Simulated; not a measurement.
**A series of single points on Ir12CO**

System: Ir12CO (slab, 14 atoms in the cell).
Method: DFT PBE, scalar-relativistic, plane waves, PAW, no spin polarisation.

The 6 runs differ only in the geometry, by a shift of atoms along one path in a fixed cell. The shift s is measured from run 4: C13 moves along the Cartesian direction (0.00, 0.00, 1.00), and O14 with it in fixed proportion. The structure derives from an entry of the Crystallography Open Database.

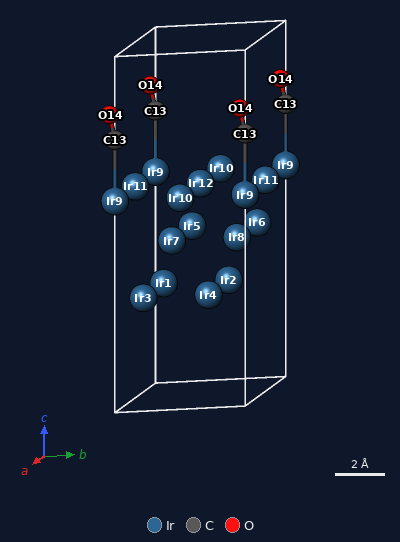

Figure 1. The structure of run 4 (ball-and-stick view of the cell of the calculation, with the vacuum cut short, seen slightly off an axis; atoms are numbered from 1 in the order of the input).

## Input of run 4
```yaml
crystal:
  lattice:
    - [5.4739356551, 0.0, 0.0]
    - [-2.7369678276, 4.740567336, 0.0]
    - [0.0, 0.0, 22.3428625878]
  atoms:
    - { symbol: Ir, position: [0.3333333333, 0.1666666667, 0.1790280894] }
    - { symbol: Ir, position: [0.3333333333, 0.6666666667, 0.1790280894] }
    - { symbol: Ir, position: [0.8333333333, 0.1666666667, 0.1790280894] }
    - { symbol: Ir, position: [0.8333333333, 0.6666666667, 0.1790280894] }
    - { symbol: Ir, position: [0.1666666667, 0.3333333333, 0.2762161752] }
    - { symbol: Ir, position: [0.1666666667, 0.8333333333, 0.2762161752] }
    - { symbol: Ir, position: [0.6666666667, 0.3333333333, 0.2762161752] }
    - { symbol: Ir, position: [0.6666666667, 0.8333333333, 0.2762161752] }
    - { symbol: Ir, position: [0.0, 0.0, 0.3734016872] }
    - { symbol: Ir, position: [0.0, 0.5, 0.3734016872] }
    - { symbol: Ir, position: [0.5, 0.0, 0.3734016872] }
    - { symbol: Ir, position: [0.5, 0.5, 0.3734016872] }
    - { symbol: C, position: [0.0, 0.0, 0.4888748049] }
    - { symbol: O, position: [0.0316660508, -0.0316660508, 0.5390238829] }
basis:
  ecutwfc: 420
kpoints:
  mp_grid: { grid: [6, 6, 1] }
hamiltonian:
  xc: pbe
scf:
  occupations: { method: gaussian, width: 0.1 }
output:
  forces: true
  eigenvalues: true
efield:
  axis: 3
  dipole_correction: true
  ramp_width: 0.04
```

Command:
```bash
dft run input.yaml --threads 4 --pin off --max-ram 12288MiB --backend cpu --events-out ev --progress --plain --runs-dir out
```

Run 5 differs from it as follows:
```diff
-    - { symbol: C, position: [0.0, 0.0, 0.4888748049] }
-    - { symbol: O, position: [0.0316660508, -0.0316660508, 0.5390238829] }
+    - { symbol: C, position: [0.0, 0.0, 0.5045397627] }
+    - { symbol: O, position: [0.0316660508, -0.0316660508, 0.5546888407] }
```

## Results, with one run withheld

```tsv
run	shift s of C13 (Å)	free energy per atom, from the lowest run given (meV)	force along the path (eV/Å)
1	−0.7000	0.00	0.107
2	−0.4800	24.29	−2.506
3	−0.2600	64.79	−2.391
4	0.0000	99.30	−1.306
5	0.3500	?	?
6	0.8500	122.73	−0.016
```

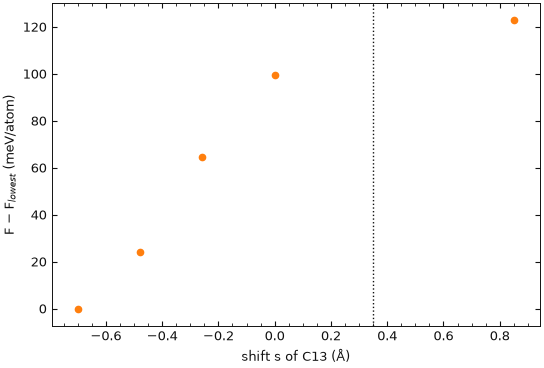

Figure 2. Free energy per atom of the runs given; the dotted line marks run 5.

What should run 5 give?

A cubic polynomial in the coordinate, fitted to the 5 runs given, misses them by at most 3.56 meV per atom. With x = s + 0.1180, it reads F = 83.311 + 152.17 x − 35.314 x² − 82.517 x³ (meV per atom). At run 5 it gives 138.33 meV per atom, and the run itself gives 118.20. The slope of the fit gives a force −dF/ds of −0.909 eV/Å along the path (summed over the atoms that move), and the printed forces give −0.350 eV/Å. The fit has no minimum inside this range. So low a polynomial doesn't follow these energies more closely.

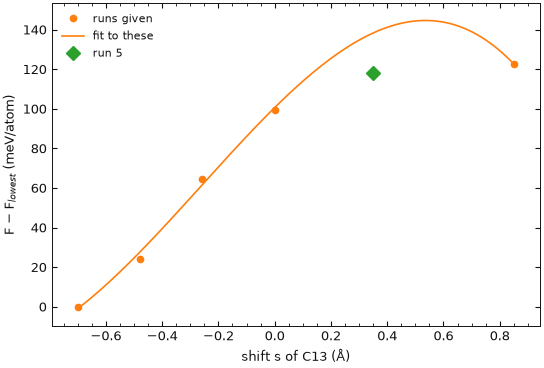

Figure 3. The fit and the withheld run.

## Output, shortened to warnings, some set-up lines, iterations and results (run 5)
```
Basis set: ecut = 420 eV, 11277 PW (Γ), exchange–correlation on 80×80×300 points (8 copies of the dense FFT grid, shifted against one another)
Symmetry: 2 space group operations
k-points: 13 of 36 (time reversal used)
Initial density: superposition of atomic densities (neutral atoms: chi_scale 0, normalization atom), corrected by the library's trained network
[...]
SCF iter   1: F=—  HF=-144032.893976 eV  |F-HF|=—  |Δ(HF+E_count)|=         —  Δρ=7.70e-3  dr2=1.81e0  ethr=1.77e-3  p=-0.059 e·Å  D=-1.84e-2 V/Å  ΔV_dip=0.41 eV  …
SCF iter   2: F=—  HF=-144032.883679 eV  |F-HF|=—  |Δ(HF+E_count)|=   1.03e-2  Δρ=5.55e-3  dr2=2.40e-1  ethr=8.47e-4  p=0.094 e·Å  D=2.93e-2 V/Å  ΔV_dip=-0.65 eV  …
SCF iter   3: F=—  HF=-144032.850104 eV  |F-HF|=—  |Δ(HF+E_count)|=   3.36e-2  Δρ=2.37e-3  dr2=3.76e-2  ethr=1.12e-4  p=0.061 e·Å  D=1.89e-2 V/Å  ΔV_dip=-0.42 eV  …
SCF iter   4: F=—  HF=-144032.844919 eV  |F-HF|=—  |Δ(HF+E_count)|=   5.18e-3  Δρ=7.84e-4  dr2=4.74e-3  ethr=1.76e-5  p=0.074 e·Å  D=2.30e-2 V/Å  ΔV_dip=-0.51 eV  …
SCF iter   5: F=—  HF=-144032.844365 eV  |F-HF|=—  |Δ(HF+E_count)|=   5.54e-4  Δρ=1.58e-4  dr2=3.49e-4  ethr=2.22e-6  p=0.074 e·Å  D=2.31e-2 V/Å  ΔV_dip=-0.52 eV  …
SCF iter   6: F=—  HF=-144032.844504 eV  |F-HF|=—  |Δ(HF+E_count)|=   1.39e-4  Δρ=6.45e-5  dr2=4.40e-5  ethr=1.63e-7  p=0.075 e·Å  D=2.35e-2 V/Å  ΔV_dip=-0.52 eV  …
SCF iter   7: F=—  HF=-144032.844953 eV  |F-HF|=—  |Δ(HF+E_count)|=   4.49e-4  Δρ=2.26e-5  dr2=4.84e-6  ethr=2.05e-8  p=0.075 e·Å  D=2.34e-2 V/Å  ΔV_dip=-0.52 eV  …
SCF iter   8: F=—  HF=-144032.844956 eV  |F-HF|=—  |Δ(HF+E_count)|=   2.85e-6  Δρ=9.22e-6  dr2=1.27e-6  ethr=2.26e-9  p=0.075 e·Å  D=2.33e-2 V/Å  ΔV_dip=-0.52 eV  …
SCF iter   9: F=-144032.844956 eV  HF=-144032.844956 eV  |F-HF|=3.08e-7  |Δ(HF+E_count)|=   4.18e-7  Δρ=3.33e-6  dr2=6.61e-8  ethr=4.67e-11  p=0.075 e·Å  D=2.33e-2 V/Å  …
SCF 1 converged in 9 iterations: F = -144032.844956 eV  dr2 = 6.61e-8
SCF converged after 9 iterations
Free energy (F): -144032.844956 eV
Harris-Foulkes:  -144032.844956 eV  (|F-HF|=3.08e-7)
Internal energy: -144032.768588 eV  (E = F + TS)
E sigma→0 (E₀):  -144032.806772 eV
Entropy (-TS):   -0.076369 eV (-5.455 meV/atom)
Fermi energy:    4.347383 eV
Dipole field:    D = 0.023230 V/Å  (p = 0.074432 e·Å, saw-weighted, corrected)
Work function:   Φ+ = 4.8341 eV   Φ− = 5.3531 eV
Levels:          The Fermi level and band energies are counted from a zero that moves with the ramp; work functions are not
--- Per-component energies (eV) ---
  E_band       = -5342.403759
  E_kinetic    = 7703.493879
  E_local      = -288417.527172  (includes V_loc(G=0)·N_el)
  E_nonlocal   = 953.439725
  E_hartree    = 140480.713032
  E_xc         = -3318.291615
  E_vxc        = -3728.291789  (∫ρ·V_xc dr)
  E_paw        = -110936.963722  (= ΣΔE_a)
  E_vpaw       = -2823.715050  (= ΣTr[D̂ρ^β])
  E_aug_tail   = 0.003089  (compensation charges beyond the density's cutoff)
  E_efield     = 0.000865  (sawtooth field / dipole correction)
  E_vefield    = 8.728437  (∫n·V_field dr)
  E_ewald      = 109502.363331
  E_smearing   = -0.076369  (= −TS)
  E_closure    = -0.000000  (closes the sum)
  Σ components = -144032.844956   (vs F -144032.844956, Δ=0.00e0)
--- Forces (eV/Å), atoms counted from 1 ---
  atom   1  Ir    -0.01368103    -0.01762217     0.02231147
  atom   2  Ir    -0.01503049     0.00867786    -0.02323093
  atom   3  Ir     0.01965467    -0.01134763     0.01823224
  atom   4  Ir     0.00842074     0.02065920     0.02231147
  atom   5  Ir     0.00036456     0.03499427    -0.04158021
  atom   6  Ir     0.01240389    -0.00716139    -0.01853110
  atom   7  Ir     0.00168020    -0.00097006     0.02796877
  atom   8  Ir    -0.03012365    -0.01781285    -0.04158021
  atom   9  Ir     0.00465188    -0.00268577     0.60250360
  atom  10  Ir    -0.03393482    -0.00996684    -0.07132691
  atom  11  Ir    -0.00833587     0.03437184    -0.07132691
  atom  12  Ir     0.02569350    -0.01483415    -0.07559680
  atom  13  C      0.54970341    -0.31737141     1.97621869
  atom  14  O     -0.52146797     0.30106967    -2.32639775
  max |Σ_I F_I| component: 2.46e-5 eV/Å
```

Notes: Spin–orbit coupling is left out, which matters for Ir.

Timing: 6 timed runs behind this (PBE single point; inputs of 14 atoms) took 18 to 24 s of wall time each (median 20 s), on 4 threads of Arm Neoverse V2. The hosts were shared, so the times are rough. The program was a development build.
